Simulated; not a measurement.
# Density of states and valence spectrum of 1T-NiO₂ monolayer

1T-NiO₂ monolayer, a = 2.815 Å in the plane. Calculated with the PBEsol+U functional (a plane-wave cutoff of 420 eV and 12 × 12 × 1 k-points). An effective U acts on Ni d (6.2 eV). Each shell's density of states is weighted with its atomic cross section and its angular factor (unpolarised light, analyser at 60°) and broadened (Gaussian of 0.35 eV, Lorentzian of 0.1 eV growing by 0.08 eV per eV of depth). Atoms further below the surface count less.

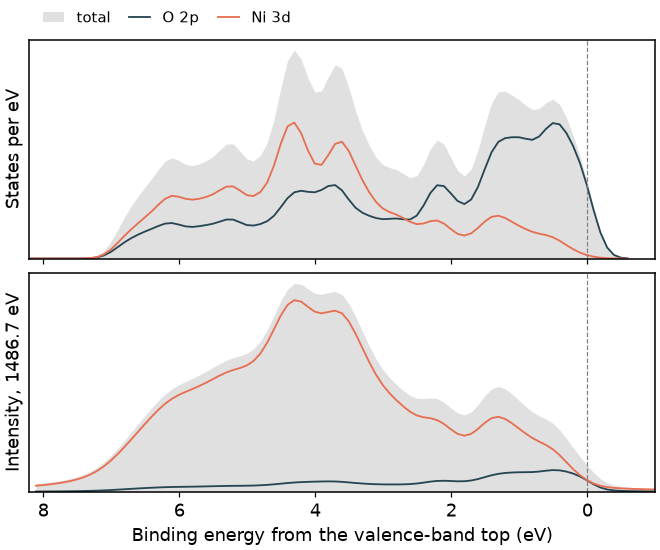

Of the filled states in the plot 51 % are O 2p, but they give 9 % of the intensity that these states yield at 1486.7 eV, since their cross section per electron is small. In the plot the spectrum peaks at 1.3 eV (Ni 3d, 71 %) and 4.3 eV (Ni 3d, 92 %). Another strong line lies outside the plot: O 2s at 16.7 eV.

Kohn–Sham levels stand in for ionisation energies here, which is an approximation.

Run time: 7.1 s on 4 threads of Intel Xeon 6975P-C (Granite Rapids), shared host (SCF, states at listed k-points, fields at the nuclei and DOS, PBEsol+U, spin-polarised, NiO2, 3 atoms, k-mesh 12×12×1, cutoff 420 eV).
